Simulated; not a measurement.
Molecular dynamics of SnBr4

- system: SnBr4, SMILES [Br][Sn]([Br])([Br])[Br]
- method: RKS BLYP/def2-SVP

The geometry comes from this level: PBE0-D4/def2-TZVP. Figures and captions count atoms from 1; the log counts them from 0 in places.

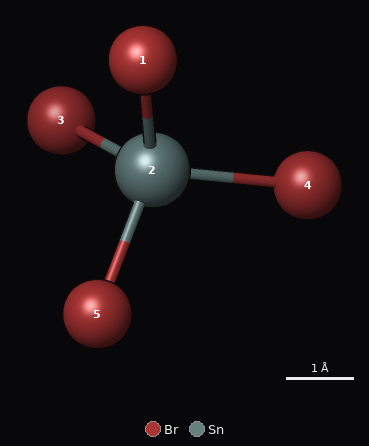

**Figure 1.** The starting structure (ball-and-stick view, seen at a tilt; atoms are numbered from 1 in the order of the input). Sticks mark near contacts.

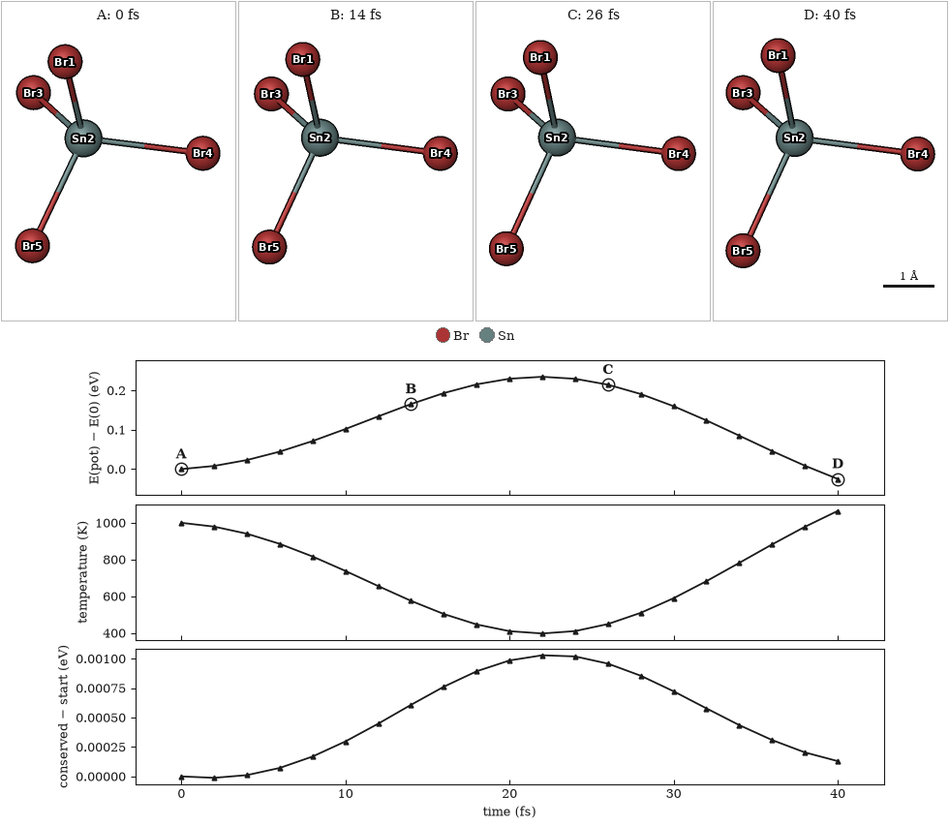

**Figure 2.** Frames of the molecular dynamics (ball-and-stick, seen at a tilt) above the curves, on which the letters mark them. The trajectory kept here has 21 frames over 40 fs. The temperature starts at 1000 K, ranges from 398 to 1065 K and averages 651 K over the second half. The potential energy ends 0.025 eV below its first value. The conserved quantity stays within 0.001 eV. After an unweighted best fit of the last frame on the first, the root-mean-square displacement is 0.10 Å.

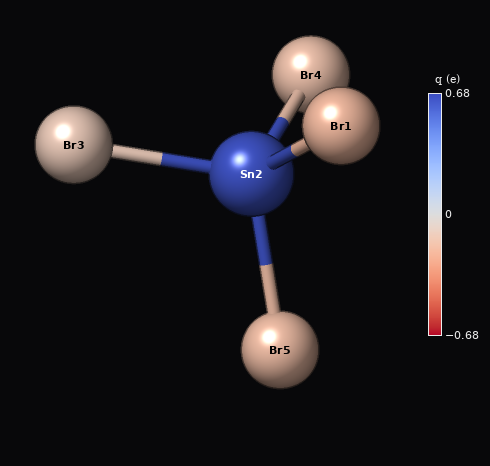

**Figure 3.** Mulliken charges, as the colour of each atom (ball-and-stick view, seen at a tilt; atoms are numbered from 1 in the order of the input). By element: Br −0.20 to −0.11 and Sn +0.65 e.

These pictures come from the run below.

## Input
```yaml
crystal:
  periodic: [false, false, false]
  atoms:
    - {symbol: Br, position_ang: [-1.102077, -0.002242, 2.169687]}
    - {symbol: Sn, position_ang: [0.009959, -0.014767, -0.008288]}
    - {symbol: Br, position_ang: [2.078790, -1.310237, 0.140210]}
    - {symbol: Br, position_ang: [-1.468311, -1.027410, -1.672509]}
    - {symbol: Br, position_ang: [0.531438, 2.280857, -0.670501]}
basis:
  gaussian: {orbitals: def2-SVP}
hamiltonian: {xc: {name: BLYP}}
md: {timestep: 2 fs, n_steps: 20, ensemble: nve, temperature: 1000, initial_velocities: maxwell_boltzmann, seed: 973}
```

Run as:
```bash
dft run in.yaml --threads 2 --pin off --events-out ev --progress --plain --max-ram 32768MiB --backend cpu
```

## What the program printed
```
Functional definition: BLYP
  name "BLYP"
  cite "Becke, Phys. Rev. A 38, 3098 (1988) doi:10.1103/PhysRevA.38.3098"
  cite "Lee, Yang & Parr, Phys. Rev. B 37, 785 (1988) doi:10.1103/PhysRevB.37.785"
  parameter beta = 0.0042
  parameter a = 0.04918
  parameter b = 0.132
  parameter c = 0.2533
  parameter d = 0.349
  exchange = b88_x(beta = beta)
  correlation = lyp_c(a = a, b = b, c = c, d = d)
1671 factors; their error is unknown
mean field evaluation 1: about -285987.9664 eV, gradient 2.1e1 eV
mean field evaluation 2: about -285986.4242 eV, gradient 3.0e1 eV
mean field evaluation 4: about -285988.9875 eV, gradient 9.1e-1 eV
mean field evaluation 8: about -285988.7964 eV, gradient 1.1e-2 eV
mean field -285988.79644429 eV, -10509.8944191590 hartree, gradient 1.2e-5 eV, S^2 0.000000; 0 other end points of the search recorded, 0 dependent functions left out
the calculation of the forces begins
reference -285988.79683666 eV, -10509.8944335784 hartree; 81, 81 occupied and 73, 73 virtual orbitals, 1671 factors
md step     0: t =     0.00 fs  T =  1000.0 K  F+E_penalty+E_count = -285988.79644429 eV  E_kin = 0.387780 eV  conserved = -285988.40866429 eV  (23 SCF iters)
these checks for a lower state are left out or cut short: starts, cluster_reference, orbital_swaps, neighbouring_geometries, increment
1671 factors; their error is unknown
mean field evaluation 16: about -285988.9821 eV, gradient 3.7e-3 eV
mean field -285988.78839075 eV, -10509.8941231969 hartree, gradient 5.6e-5 eV, S^2 0.000000; 0 other end points of the search recorded, 0 dependent functions left out
[... from here on the field's lines of each further geometry are left out, up to the last ...]
md step     1: t =     2.00 fs  T =   979.2 K  F+E_penalty+E_count = -285988.78839075 eV  E_kin = 0.379714 eV  conserved = -285988.40867645 eV  (25 SCF iters)
md step     2: t =     4.00 fs  T =   940.6 K  F+E_penalty+E_count = -285988.77339123 eV  E_kin = 0.364738 eV  conserved = -285988.40865307 eV  (24 SCF iters)
md step     3: t =     6.00 fs  T =   885.4 K  F+E_penalty+E_count = -285988.75194615 eV  E_kin = 0.343354 eV  conserved = -285988.40859242 eV  (25 SCF iters)
md step     4: t =     8.00 fs  T =   816.5 K  F+E_penalty+E_count = -285988.72513415 eV  E_kin = 0.316639 eV  conserved = -285988.40849517 eV  (25 SCF iters)
md step     5: t =    10.00 fs  T =   738.1 K  F+E_penalty+E_count = -285988.69459260 eV  E_kin = 0.286226 eV  conserved = -285988.40836661 eV  (25 SCF iters)
md step     6: t =    12.00 fs  T =   655.6 K  F+E_penalty+E_count = -285988.66243185 eV  E_kin = 0.254216 eV  conserved = -285988.40821588 eV  (25 SCF iters)
md step     7: t =    14.00 fs  T =   575.2 K  F+E_penalty+E_count = -285988.63108857 eV  E_kin = 0.223033 eV  conserved = -285988.40805589 eV  (25 SCF iters)
md step     8: t =    16.00 fs  T =   503.4 K  F+E_penalty+E_count = -285988.60312281 eV  E_kin = 0.195221 eV  conserved = -285988.40790166 eV  (26 SCF iters)
md step     9: t =    18.00 fs  T =   446.7 K  F+E_penalty+E_count = -285988.58097683 eV  E_kin = 0.173206 eV  conserved = -285988.40777097 eV  (26 SCF iters)
md step    10: t =    20.00 fs  T =   410.1 K  F+E_penalty+E_count = -285988.56671425 eV  E_kin = 0.159036 eV  conserved = -285988.40767854 eV  (26 SCF iters)
md step    11: t =    22.00 fs  T =   397.5 K  F+E_penalty+E_count = -285988.56178869 eV  E_kin = 0.154154 eV  conserved = -285988.40763475 eV  (26 SCF iters)
md step    12: t =    24.00 fs  T =   410.6 K  F+E_penalty+E_count = -285988.56687716 eV  E_kin = 0.159232 eV  conserved = -285988.40764466 eV  (26 SCF iters)
md step    13: t =    26.00 fs  T =   449.0 K  F+E_penalty+E_count = -285988.58180737 eV  E_kin = 0.174101 eV  conserved = -285988.40770597 eV  (26 SCF iters)
md step    14: t =    28.00 fs  T =   510.0 K  F+E_penalty+E_count = -285988.60559447 eV  E_kin = 0.197785 eV  conserved = -285988.40780939 eV  (27 SCF iters)
md step    15: t =    30.00 fs  T =   589.6 K  F+E_penalty+E_count = -285988.63657748 eV  E_kin = 0.228636 eV  conserved = -285988.40794103 eV  (26 SCF iters)
md step    16: t =    32.00 fs  T =   682.2 K  F+E_penalty+E_count = -285988.67262630 eV  E_kin = 0.264541 eV  conserved = -285988.40808556 eV  (26 SCF iters)
md step    17: t =    34.00 fs  T =   781.8 K  F+E_penalty+E_count = -285988.71137897 eV  E_kin = 0.303151 eV  conserved = -285988.40822784 eV  (27 SCF iters)
md step    18: t =    36.00 fs  T =   882.2 K  F+E_penalty+E_count = -285988.75047422 eV  E_kin = 0.342119 eV  conserved = -285988.40835537 eV  (28 SCF iters)
md step    19: t =    38.00 fs  T =   978.1 K  F+E_penalty+E_count = -285988.78775003 eV  E_kin = 0.379290 eV  conserved = -285988.40845953 eV  (27 SCF iters)
the calculation of the forces begins
reference -285988.82178911 eV, -10509.8953505639 hartree; 81, 81 occupied and 73, 73 virtual orbitals, 1671 factors
1671 factors; their error is unknown
mean field -285988.82138939 eV, -10509.8953358746 hartree, gradient 5.3e-5 eV, S^2 0.000000; 1 other end points of the search recorded, 0 dependent functions left out
the calculation of the forces begins
reference -285988.82178911 eV, -10509.8953505639 hartree; 81, 81 occupied and 73, 73 virtual orbitals, 1671 factors
md step    20: t =    40.00 fs  T =  1064.7 K  F+E_penalty+E_count = -285988.82138939 eV  E_kin = 0.412855 eV  conserved = -285988.40853400 eV  (28 SCF iters)
Total energy: -285988.82178911 eV, -10509.8953505639 hartree
Atom 0 at    -1.193850    -0.047045     2.287604 Å, force     0.449177     0.021658    -0.733408 eV/Å
Atom 1 at     0.064490    -0.047499    -0.031800 Å, force    -1.568419     1.135962     0.726971 eV/Å
Atom 2 at     2.118471    -1.296364     0.153257 Å, force     1.251790    -0.794566     0.094406 eV/Å
Atom 3 at    -1.537008    -1.022360    -1.696921 Å, force    -0.098235    -0.139191    -0.184618 eV/Å
Atom 4 at     0.571213     2.355366    -0.742121 Å, force    -0.034313    -0.223863     0.096649 eV/Å
Dipole moment:     0.153280    -0.103798    -0.091088 e Å
```

## Trajectory as extended XYZ (Å, eV, eV/Å), 18 of the 21 frames kept, from step=0 to step=20
```
5
Properties=species:S:1:pos:R:3:forces:R:3 step=0 time_fs=0.0 energy=-285988.79644 temperature=1000.0
Br   -1.1021   -0.0022    2.1697   -0.4903   0.0055   0.9602
Sn    0.0100   -0.0148   -0.0083    0.0000   0.0000   0.0000
Br    2.0788   -1.3102    0.1402    0.9121  -0.5711   0.0654
Br   -1.4683   -1.0274   -1.6725   -0.6517  -0.4464  -0.7337
Br    0.5314    2.2809   -0.6705    0.2299   1.0121  -0.2920
5
Properties=species:S:1:pos:R:3:forces:R:3 step=1 time_fs=2.0 energy=-285988.78839 temperature=979.2
Br   -1.1066   -0.0045    2.1752   -0.4072   0.0059   0.8022
Sn    0.0185   -0.0205   -0.0110   -0.3248   0.2333   0.1235
Br    2.0702   -1.3029    0.1400    1.1721  -0.7347   0.0847
Br   -1.4693   -1.0254   -1.6709   -0.6551  -0.4508  -0.7393
Br    0.5329    2.2823   -0.6735    0.2149   0.9463  -0.2710
5
Properties=species:S:1:pos:R:3:forces:R:3 step=2 time_fs=4.0 energy=-285988.77339 temperature=940.6
Br   -1.1114   -0.0067    2.1811   -0.3250   0.0058   0.6480
Sn    0.0270   -0.0261   -0.0137   -0.6644   0.4752   0.2339
Br    2.0621   -1.2960    0.1399    1.4435  -0.9048   0.1057
Br   -1.4706   -1.0235   -1.6696   -0.6532  -0.4514  -0.7390
Br    0.5344    2.2841   -0.6765    0.1991   0.8753  -0.2486
5
Properties=species:S:1:pos:R:3:forces:R:3 step=4 time_fs=8.0 energy=-285988.72513 temperature=816.5
Br   -1.1213   -0.0112    2.1938   -0.1676   0.0043   0.3588
Sn    0.0431   -0.0369   -0.0187   -1.3617   0.9648   0.4126
Br    2.0482   -1.2835    0.1397    1.9962  -1.2494   0.1512
Br   -1.4741   -1.0206   -1.6680   -0.6336  -0.4424  -0.7211
Br    0.5377    2.2891   -0.6831    0.1667   0.7227  -0.2015
5
Properties=species:S:1:pos:R:3:forces:R:3 step=5 time_fs=10.0 energy=-285988.69459 temperature=738.1
Br   -1.1264   -0.0135    2.2004   -0.0940   0.0032   0.2262
Sn    0.0506   -0.0418   -0.0211   -1.7022   1.2007   0.4811
Br    2.0427   -1.2781    0.1398    2.2620  -1.4144   0.1745
Br   -1.4763   -1.0194   -1.6678   -0.6164  -0.4333  -0.7043
Br    0.5395    2.2921   -0.6865    0.1506   0.6438  -0.1775
5
Properties=species:S:1:pos:R:3:forces:R:3 step=6 time_fs=12.0 energy=-285988.66243 temperature=655.6
Br   -1.1315   -0.0157    2.2071   -0.0246   0.0020   0.1027
Sn    0.0575   -0.0464   -0.0233   -2.0243   1.4220   0.5369
Br    2.0382   -1.2734    0.1399    2.5088  -1.5669   0.1969
Br   -1.4788   -1.0184   -1.6679   -0.5948  -0.4216  -0.6829
Br    0.5413    2.2954   -0.6900    0.1348   0.5645  -0.1536
5
Properties=species:S:1:pos:R:3:forces:R:3 step=7 time_fs=14.0 energy=-285988.63109 temperature=575.2
Br   -1.1367   -0.0180    2.2139    0.0402   0.0008  -0.0113
Sn    0.0637   -0.0505   -0.0253   -2.3176   1.6220   0.5814
Br    2.0350   -1.2694    0.1401    2.7270  -1.7013   0.2175
Br   -1.4816   -1.0176   -1.6683   -0.5691  -0.4076  -0.6576
Br    0.5433    2.2990   -0.6936    0.1195   0.4862  -0.1300
5
Properties=species:S:1:pos:R:3:forces:R:3 step=8 time_fs=16.0 energy=-285988.60312 temperature=503.4
Br   -1.1418   -0.0202    2.2207    0.1000  -0.0003  -0.1156
Sn    0.0692   -0.0540   -0.0271   -2.5717   1.7942   0.6162
Br    2.0330   -1.2663    0.1404    2.9069  -1.8117   0.2352
Br   -1.4847   -1.0171   -1.6691   -0.5400  -0.3918  -0.6289
Br    0.5452    2.3029   -0.6972    0.1048   0.4095  -0.1069
5
Properties=species:S:1:pos:R:3:forces:R:3 step=9 time_fs=18.0 energy=-285988.58098 temperature=446.7
Br   -1.1469   -0.0224    2.2274    0.1546  -0.0012  -0.2102
Sn    0.0739   -0.0570   -0.0287   -2.7771   1.9328   0.6433
Br    2.0325   -1.2640    0.1409    3.0398  -1.8927   0.2490
Br   -1.4880   -1.0167   -1.6701   -0.5080  -0.3744  -0.5974
Br    0.5473    2.3069   -0.7009    0.0906   0.3354  -0.0847
5
Properties=species:S:1:pos:R:3:forces:R:3 step=11 time_fs=22.0 energy=-285988.56179 temperature=397.5
Br   -1.1568   -0.0269    2.2405    0.2485  -0.0018  -0.3716
Sn    0.0805   -0.0610   -0.0314   -3.0135   2.0921   0.6811
Br    2.0359   -1.2623    0.1421    3.1385  -1.9513   0.2617
Br   -1.4954   -1.0165   -1.6731   -0.4377  -0.3363  -0.5284
Br    0.5515    2.3154   -0.7084    0.0643   0.1972  -0.0428
5
Properties=species:S:1:pos:R:3:forces:R:3 step=12 time_fs=24.0 energy=-285988.56688 temperature=410.6
Br   -1.1616   -0.0292    2.2468    0.2879  -0.0014  -0.4393
Sn    0.0823   -0.0621   -0.0323   -3.0371   2.1087   0.6949
Br    2.0398   -1.2628    0.1429    3.0978  -1.9253   0.2597
Br   -1.4994   -1.0166   -1.6750   -0.4006  -0.3160  -0.4919
Br    0.5536    2.3198   -0.7122    0.0519   0.1340  -0.0234
5
Properties=species:S:1:pos:R:3:forces:R:3 step=13 time_fs=26.0 energy=-285988.58181 temperature=449.0
Br   -1.1663   -0.0314    2.2529    0.3225  -0.0004  -0.4990
Sn    0.0831   -0.0624   -0.0331   -2.9983   2.0839   0.7066
Br    2.0453   -1.2643    0.1438    2.9982  -1.8632   0.2519
Br   -1.5036   -1.0169   -1.6771   -0.3626  -0.2951  -0.4545
Br    0.5558    2.3243   -0.7159    0.0401   0.0749  -0.0051
5
Properties=species:S:1:pos:R:3:forces:R:3 step=14 time_fs=28.0 energy=-285988.60559 temperature=510.0
Br   -1.1708   -0.0336    2.2588    0.3526   0.0011  -0.5512
Sn    0.0830   -0.0620   -0.0336   -2.9012   2.0206   0.7167
Br    2.0522   -1.2667    0.1449    2.8441  -1.7680   0.2388
Br   -1.5080   -1.0173   -1.6794   -0.3242  -0.2739  -0.4165
Br    0.5580    2.3288   -0.7197    0.0287   0.0201   0.0123
5
Properties=species:S:1:pos:R:3:forces:R:3 step=15 time_fs=30.0 energy=-285988.63658 temperature=589.6
Br   -1.1751   -0.0359    2.2643    0.3782   0.0032  -0.5965
Sn    0.0819   -0.0610   -0.0339   -2.7528   1.9234   0.7251
Br    2.0604   -1.2699    0.1460    2.6427  -1.6440   0.2210
Br   -1.5126   -1.0179   -1.6819   -0.2858  -0.2522  -0.3781
Br    0.5602    2.3334   -0.7235    0.0177  -0.0304   0.0285
5
Properties=species:S:1:pos:R:3:forces:R:3 step=16 time_fs=32.0 energy=-285988.67263 temperature=682.2
Br   -1.1793   -0.0381    2.2696    0.3997   0.0059  -0.6353
Sn    0.0799   -0.0594   -0.0340   -2.5619   1.7979   0.7317
Br    2.0700   -1.2739    0.1473    2.4027  -1.4969   0.1993
Br   -1.5173   -1.0186   -1.6846   -0.2475  -0.2302  -0.3396
Br    0.5624    2.3379   -0.7273    0.0070  -0.0767   0.0439
5
Properties=species:S:1:pos:R:3:forces:R:3 step=18 time_fs=36.0 energy=-285988.75047 temperature=882.2
Br   -1.1870   -0.0426    2.2793    0.4313   0.0128  -0.6950
Sn    0.0736   -0.0544   -0.0334   -2.0918   1.4867   0.7369
Br    2.0925   -1.2840    0.1501    1.8463  -1.1568   0.1484
Br   -1.5270   -1.0203   -1.6905   -0.1718  -0.1853  -0.2622
Br    0.5668    2.3468   -0.7348   -0.0139  -0.1574   0.0718
5
Properties=species:S:1:pos:R:3:forces:R:3 step=19 time_fs=38.0 energy=-285988.78775 temperature=978.1
Br   -1.1905   -0.0448    2.2836    0.4418   0.0170  -0.7167
Sn    0.0693   -0.0512   -0.0327   -1.8322   1.3134   0.7342
Br    2.1051   -1.2900    0.1517    1.5493  -0.9757   0.1213
Br   -1.5320   -1.0213   -1.6937   -0.1347  -0.1624  -0.2234
Br    0.5690    2.3511   -0.7385   -0.0242  -0.1923   0.0846
5
Properties=species:S:1:pos:R:3:forces:R:3 step=20 time_fs=40.0 energy=-285988.82139 temperature=1064.7
Br   -1.1939   -0.0470    2.2876    0.4492   0.0217  -0.7334
Sn    0.0645   -0.0475   -0.0318   -1.5684   1.1360   0.7270
Br    2.1185   -1.2964    0.1533    1.2518  -0.7946   0.0944
Br   -1.5370   -1.0224   -1.6969   -0.0982  -0.1392  -0.1846
Br    0.5712    2.3554   -0.7421   -0.0343  -0.2239   0.0966
```

## Key numbers

| quantity | value |
| --- | --- |
| outcome | finished |
| mean temperature over the second half | 651 K |
| trajectory | 20 steps, 40 fs |
| ensemble | nve |
| temperature in the input | 1000 K |
| time step | 2 fs |
| potential energy (last step) | −285988.8218 eV |
| SCF solution under orbital rotations (last step) | stable |
| largest force (length of the vector) (last step) | 2.069 eV/Å |
| dipole moment (last step) | 0.99 D |
| hardware | 2 CPU threads, shared host |
| wall time | 61 s (CPU time 1.9 min) |
| peak memory | 0.29 GiB |

## Remarks

So short a trajectory is not equilibrated.
